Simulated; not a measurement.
# BN: geometry relaxation (part 1 of 2)

System: BN (Fmm2, 2 atoms in the cell).
Method: DFT LDA+D3(BJ), scalar-relativistic, plane waves, PAW, PAW set soft_1, no spin polarisation.

The structure derives from a Materials Project entry.

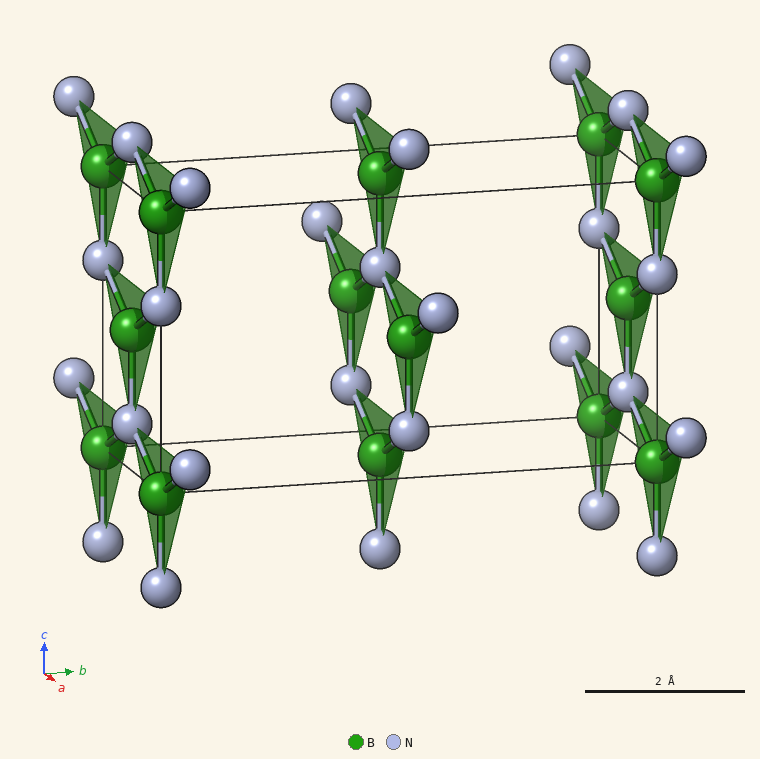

*The starting structure (polyhedral view of the cell 4 times as large as that of the calculation, set on its symmetry axes, seen slightly off an axis; polyhedra are completed across the faces of the cell).*

## Input
```yaml
crystal:
  lattice:
    - [0.0, 3.255172322, 1.8237391217]
    - [1.3358657466, 0.0, 1.8237391217]
    - [1.3358657466, 3.255172322, 0.0]
  atoms:
    - { symbol: B, position: [0.0002266863, 0.0002266863, 0.9997733137] }
    - { symbol: "N", position: [0.6664733037, 0.6664733037, 0.3335266963] }
basis:
  ecutwfc: 520.0
kpoints:
  mp_grid: { grid: [12, 12, 12] }
hamiltonian:
  xc: lda
  pseudopotentials: { kind: paw, paw: { folder: soft_1 } }
  dispersion: d3bj
scf:
  occupations: { method: gaussian, width: 0.05 }
output:
  forces: true
  stress: true
  eigenvalues: true
  write_density: true
  write_potential: true
  elf: true
  volumetric_format: npy
relax:
  adjacent_minimum: "off"
  f_tol: 0.01
  max_steps: 30
```

Launch command:
```bash
dft run input.yaml --threads 1 --pin off --max-ram 2048MiB --backend cpu --events-out ev --progress --plain --runs-dir out
```

## Output
```
Warning: [file] the record states the generating functional pbe (its physics header spells it `PBE`), which answers neither for hamiltonian.xc's functional nor for the lda family's — results may be inconsistent (PPs are generated against a specific XC)
Warning: [file] the record states the generating functional pbe (its physics header spells it `PBE`), which answers neither for hamiltonian.xc's functional nor for the lda family's — results may be inconsistent (PPs are generated against a specific XC)
Warning: the engine holds no damping parameters fitted to this dispersion correction and functional, so the run takes those fitted to pbe (hamiltonian.dispersion, under Limitations)
Warning: output.stress: scf.convergence.dr2_threshold = 1e-7 eV (the SCF's general default) is looser than the 2e-10 eV advised for a printed stress (1e-10 eV for each atom of the cell: 2). What an SCF threshold leaves in a stress goes as its square root, and in the free energy as the threshold itself, and one threshold admits the most on a small cell: of the crystals measured, under no hybrid functional and no lock of the moments, on runs that ended without the residual-converged pass, on stresses that held no estimate of that error, the worst erred by over 100 MPa in a component at 1e-7 eV an atom and by under 5 at 1e-10. Every solve of this run answers to scf.convergence.dr2_threshold, and the tensor of one is reported: a single SCF on the reported geometry and on this run's grids (its basis.xc_grid and basis.ecutrho_ratio typed), with scf.convergence.dr2_threshold at 2e-10 eV or tighter, prints it and tightens no other solve. Else set scf.convergence.dr2_threshold to 2e-10 eV or tighter. The threshold is an SCF's pass mark: one that does not reach it within its budget of iterations ends unconverged, or closes short of it on a stop that the run arms, and scf.convergence.dr2_threshold's page says what that costs each kind of run
Engine: dft, x86_64-unknown-linux-gnu
Pseudopotentials: kind: paw
Pseudopotential: B, paw, valence charge 3, recommended cutoff 420 eV (normal), [file]
Pseudopotential: N, paw, valence charge 5, recommended cutoff 420 eV (normal), [file]
Functional definition: SPW92
  exchange = slater_x
  correlation = pw_c
Crystal: 2 atoms, lattice volume = 15.861 Å³
Basis set: ecut = 520 eV, 431 PW (Γ)
Bands: 8, of which v1, the nominal top of the filled ones, is band 4 counted from 1 (3 counted from 0)
Symmetry: 4 space group operations
Space group: Fmm2 (ITA 42), of the structure as read, at distance tolerance 2.5e-5 Å
k-points: 280 of 1728 (time reversal used)
Non-local potential: B, projectors of the file, l = 0: 2, l = 1: 2, l = 2: 1
Non-local potential: N, projectors of the file, l = 0: 2, l = 1: 2, l = 2: 1
PAW form: soft (Blöchl's): semilocal exchange-correlation on the pseudo side does not see the compensation charge
PAW frozen core: B, regenerated for the run's functional, and the local potential with it (the file was generated under x = pbe(κ = 0.804, μ = 0.2195149727645171), c = pbe(β = 0.06672455060314922))
PAW frozen core: N, regenerated for the run's functional, and the local potential with it (the file was generated under x = pbe(κ = 0.804, μ = 0.2195149727645171), c = pbe(β = 0.06672455060314922))
PAW one-centre angular grid: B, 110 points (default); XC on 64 Gauss nodes
PAW one-centre angular grid: N, 110 points (default); XC on 64 Gauss nodes
Initial density: superposition of atomic densities (chi_scale 0.1, normalization cell, long waves kept (reshape's long-wave potential 0.01 eV rms))
Initial wavefunctions: pseudopotential atomic-orbital guess
Functional: x = slater, c = lda
SCF iter   1: F=—  HF=-527.347376 eV  |F-HF|=—  |Δ(HF+E_count)|=         —  Δρ=2.00e-1  dr2=5.81e0  ethr=3.10e-3  ⟨swp⟩=4.6  Hψ=15438  notcnv=0
preconditioner: auto → none  [insulator: Δε(μ)=5.808 eV  Ē_g=21.342 eV  σ=0.050 eV  W_gap=1.00  n_scr=2 (ndim 8)  ℏωp=26.4 eV  f_vac=0.000  D(μ)=0.00/eV (n_scr^D=0)  ε∞_Penn≈2.5]
SCF iter   2: F=—  HF=-525.125687 eV  |F-HF|=—  |Δ(HF+E_count)|=    2.22e0  Δρ=8.16e-2  dr2=5.46e-1  ethr=3.10e-3  ⟨swp⟩=3.0  Hψ=7714  notcnv=0
SCF iter   3: F=—  HF=-524.948570 eV  |F-HF|=—  |Δ(HF+E_count)|=   1.77e-1  Δρ=2.47e-2  dr2=5.11e-2  ethr=3.10e-3  ⟨swp⟩=2.4  Hψ=5462  notcnv=0
SCF iter   4: F=—  HF=-524.934723 eV  |F-HF|=—  |Δ(HF+E_count)|=   1.38e-2  Δρ=9.13e-3  dr2=5.93e-3  ethr=6.39e-4  ⟨swp⟩=2.0  Hψ=3926  notcnv=0
SCF iter   5: F=—  HF=-524.933487 eV  |F-HF|=—  |Δ(HF+E_count)|=   1.24e-3  Δρ=1.33e-3  dr2=1.16e-4  ethr=7.41e-5  ⟨swp⟩=2.2  Hψ=3679  notcnv=0
SCF iter   6: F=—  HF=-524.933478 eV  |F-HF|=—  |Δ(HF+E_count)|=   9.88e-6  Δρ=1.37e-4  dr2=1.42e-6  ethr=3.12e-8  ⟨swp⟩=9.0  Hψ=18902  notcnv=0
SCF iter   7: F=-524.933477 eV  HF=-524.933477 eV  |F-HF|=9.74e-10  |Δ(HF+E_count)|=   1.79e-7  Δρ=5.31e-6  dr2=1.33e-9  ethr=1.78e-8  ⟨swp⟩=9.1  Hψ=15663  notcnv=0
SCF 1 converged in 7 iterations: F = -524.933477 eV  dr2 = 1.33e-9
  greatest PAW one-centre occupation: 0.820 electrons in one spin orbital (limit 2), on the N atom at site 1 (counted from 0), in its partial waves of l = 0
relax step   1: F+E_penalty+E_count = -524.93347734 eV  Δ(F+E_penalty+E_count) = +0.000e0 eV  max|allowed force component| = 8.970e0 eV/Å  Δτ_max = 0.0000 Å  (7 SCF iters, dr2 threshold 2.50e-6 eV, accepted)
Initial density: handed on by an earlier stage of this run
Initial wavefunctions: those handed on with the density
iter 1 solved again at ethr=4.65e-4 eV; its pass at ethr=3.10e-3 eV (dr2=3.72e-2 eV) is discarded
SCF iter   1: F=—  HF=-525.307310 eV  |F-HF|=—  |Δ(HF+E_count)|=         —  Δρ=2.02e-2  dr2=3.67e-2  ethr=4.65e-4  ⟨swp⟩=1.0  Hψ=15732  notcnv=0
preconditioner: auto → none  [insulator: Δε(μ)=3.377 eV  Ē_g=19.421 eV  σ=0.050 eV  W_gap=1.00  n_scr=2 (ndim 8)  ℏωp=26.4 eV  f_vac=0.000  D(μ)=0.00/eV (n_scr^D=0)  ε∞_Penn≈2.8]
SCF iter   2: F=—  HF=-525.292009 eV  |F-HF|=—  |Δ(HF+E_count)|=   1.53e-2  Δρ=6.96e-3  dr2=3.42e-3  ethr=4.59e-4  ⟨swp⟩=3.0  Hψ=4357  notcnv=0
SCF iter   3: F=—  HF=-525.290799 eV  |F-HF|=—  |Δ(HF+E_count)|=   1.21e-3  Δρ=1.32e-3  dr2=1.16e-4  ethr=4.28e-5  ⟨swp⟩=2.7  Hψ=3637  notcnv=0
SCF iter   4: F=—  HF=-525.290781 eV  |F-HF|=—  |Δ(HF+E_count)|=   1.75e-5  Δρ=4.89e-4  dr2=1.47e-5  ethr=1.25e-6  ⟨swp⟩=8.9  Hψ=18257  notcnv=0
SCF iter   5: F=—  HF=-525.290780 eV  |F-HF|=—  |Δ(HF+E_count)|=   1.14e-6  Δρ=1.16e-4  dr2=6.55e-7  ethr=1.83e-7  ⟨swp⟩=9.7  Hψ=16016  notcnv=0
SCF iter   6: F=-525.290780 eV  HF=-525.290780 eV  |F-HF|=1.27e-9  |Δ(HF+E_count)|=   1.32e-7  Δρ=1.37e-5  dr2=8.64e-9  ethr=8.19e-9  ⟨swp⟩=8.9  Hψ=15033  notcnv=0
SCF 2 converged in 6 iterations: F = -525.290780 eV  dr2 = 8.64e-9
  greatest PAW one-centre occupation: 0.815 electrons in one spin orbital (limit 2), on the N atom at site 1 (counted from 0), in its partial waves of l = 0
relax step   2: F+E_penalty+E_count = -525.29078004 eV  Δ(F+E_penalty+E_count) = -3.573e-1 eV  max|allowed force component| = 3.575e0 eV/Å  Δτ_max = 0.0291 Å  (6 SCF iters, dr2 threshold 1.00e-4 eV, accepted)
SCF iter   1: F=—  HF=-525.379258 eV  |F-HF|=—  |Δ(HF+E_count)|=         —  Δρ=1.23e-2  dr2=1.39e-2  ethr=2.11e-3  ⟨swp⟩=3.1  Hψ=9272  notcnv=0
preconditioner: auto → none  [insulator: Δε(μ)=3.258 eV  Ē_g=19.392 eV  σ=0.050 eV  W_gap=1.00  n_scr=2 (ndim 8)  ℏωp=26.4 eV  f_vac=0.000  D(μ)=0.00/eV (n_scr^D=0)  ε∞_Penn≈2.8]
SCF iter   2: F=—  HF=-525.373462 eV  |F-HF|=—  |Δ(HF+E_count)|=   5.80e-3  Δρ=4.25e-3  dr2=1.29e-3  ethr=1.74e-4  ⟨swp⟩=2.1  Hψ=5317  notcnv=0
SCF iter   3: F=—  HF=-525.372980 eV  |F-HF|=—  |Δ(HF+E_count)|=   4.82e-4  Δρ=6.40e-4  dr2=1.64e-5  ethr=1.62e-5  ⟨swp⟩=2.6  Hψ=3381  notcnv=0
SCF iter   4: F=—  HF=-525.372983 eV  |F-HF|=—  |Δ(HF+E_count)|=   2.61e-6  Δρ=2.25e-4  dr2=5.56e-6  ethr=2.04e-7  ⟨swp⟩=11.2  Hψ=18076  notcnv=0
SCF iter   5: F=-525.372981 eV  HF=-525.372981 eV  |F-HF|=2.59e-8  |Δ(HF+E_count)|=   1.58e-6  Δρ=3.64e-5  dr2=5.21e-8  ethr=6.95e-8  ⟨swp⟩=9.6  Hψ=15927  notcnv=0
SCF 3 converged in 5 iterations: F = -525.372981 eV  dr2 = 5.21e-8
  greatest PAW one-centre occupation: 0.813 electrons in one spin orbital (limit 2), on the N atom at site 1 (counted from 0), in its partial waves of l = 0
relax step   3: F+E_penalty+E_count = -525.37298116 eV  Δ(F+E_penalty+E_count) = -8.220e-2 eV  max|allowed force component| = 6.939e-1 eV/Å  Δτ_max = 0.0197 Å  (5 SCF iters, dr2 threshold 1.00e-4 eV, accepted)
SCF iter   1: F=—  HF=-525.377145 eV  |F-HF|=—  |Δ(HF+E_count)|=         —  Δρ=3.31e-3  dr2=1.00e-3  ethr=1.39e-4  ⟨swp⟩=3.0  Hψ=9373  notcnv=0
preconditioner: auto → none  [insulator: Δε(μ)=3.238 eV  Ē_g=19.394 eV  σ=0.050 eV  W_gap=1.00  n_scr=2 (ndim 8)  ℏωp=26.4 eV  f_vac=0.000  D(μ)=0.00/eV (n_scr^D=0)  ε∞_Penn≈2.8]
SCF iter   2: F=—  HF=-525.376728 eV  |F-HF|=—  |Δ(HF+E_count)|=   4.17e-4  Δρ=1.15e-3  dr2=9.50e-5  ethr=1.25e-5  ⟨swp⟩=1.1  Hψ=4542  notcnv=0
SCF iter   3: F=—  HF=-525.376693 eV  |F-HF|=—  |Δ(HF+E_count)|=   3.55e-5  Δρ=1.65e-4  dr2=8.96e-7  ethr=3.76e-7  ⟨swp⟩=11.9  Hψ=19870  notcnv=0
SCF iter   4: F=-525.376693 eV  HF=-525.376693 eV  |F-HF|=3.09e-9  |Δ(HF+E_count)|=   1.62e-7  Δρ=1.62e-5  dr2=1.51e-8  ethr=1.12e-8  ⟨swp⟩=8.8  Hψ=14603  notcnv=0
SCF 4 converged in 4 iterations: F = -525.376693 eV  dr2 = 1.51e-8
  greatest PAW one-centre occupation: 0.812 electrons in one spin orbital (limit 2), on the N atom at site 1 (counted from 0), in its partial waves of l = 0
relax step   4: F+E_penalty+E_count = -525.37669281 eV  Δ(F+E_penalty+E_count) = -3.712e-3 eV  max|allowed force component| = 1.906e-2 eV/Å  Δτ_max = 0.0056 Å  (4 SCF iters, dr2 threshold 3.01e-5 eV, accepted)
iter 1 solved again at ethr=1.88e-10 eV; its pass at ethr=3.10e-3 eV (dr2=1.51e-8 eV) is discarded
SCF iter   1: F=—  HF=-525.376693 eV  |F-HF|=—  |Δ(HF+E_count)|=         —  Δρ=1.62e-5  dr2=1.51e-8  ethr=1.88e-10  ⟨swp⟩=1.0  Hψ=11200  notcnv=0
preconditioner: auto → none  [insulator: Δε(μ)=3.243 eV  Ē_g=19.401 eV  σ=0.050 eV  W_gap=1.00  n_scr=2 (ndim 8)  ℏωp=26.4 eV  f_vac=0.000  D(μ)=0.00/eV (n_scr^D=0)  ε∞_Penn≈2.8]
SCF iter   2: F=-525.376693 eV  HF=-525.376693 eV  |F-HF|=6.63e-10  |Δ(HF+E_count)|=  8.95e-10  Δρ=7.08e-6  dr2=1.94e-9  ethr=1.88e-10  ⟨swp⟩=6.8  Hψ=9380  notcnv=0
SCF 5 converged in 2 iterations: F = -525.376693 eV  dr2 = 1.94e-9
relax step   5: F+E_penalty+E_count = -525.37669281 eV  Δ(F+E_penalty+E_count) = -4.648e-9 eV  max|allowed force component| = 1.901e-2 eV/Å  Δτ_max = 0.0000 Å  (2 SCF iters, accepted)
SCF iter   1: F=—  HF=-525.376696 eV  |F-HF|=—  |Δ(HF+E_count)|=         —  Δρ=8.94e-5  dr2=7.66e-7  ethr=9.94e-8  ⟨swp⟩=2.4  Hψ=7741  notcnv=0
preconditioner: auto → none  [insulator: Δε(μ)=3.244 eV  Ē_g=19.402 eV  σ=0.050 eV  W_gap=1.00  n_scr=2 (ndim 8)  ℏωp=26.4 eV  f_vac=0.000  D(μ)=0.00/eV (n_scr^D=0)  ε∞_Penn≈2.8]
SCF iter   2: F=-525.376696 eV  HF=-525.376696 eV  |F-HF|=4.26e-8  |Δ(HF+E_count)|=   3.35e-7  Δρ=2.99e-5  dr2=7.07e-8  ethr=1.25e-9  ⟨swp⟩=6.2  Hψ=13371  notcnv=0
SCF 6 converged in 2 iterations: F = -525.376696 eV  dr2 = 7.07e-8
relax step   6: F+E_penalty+E_count = -525.37669568 eV  Δ(F+E_penalty+E_count) = -2.870e-6 eV  max|allowed force component| = 8.691e-5 eV/Å  Δτ_max = 0.0002 Å  (2 SCF iters, accepted)
```

The LDA+D3(BJ) relaxation behind this (2 atoms in its input) took 19 s on one thread of Intel Xeon 6975P-C (Granite Rapids), with a peak memory of 0.43 GiB. The host was shared with other jobs. The program was a development build.
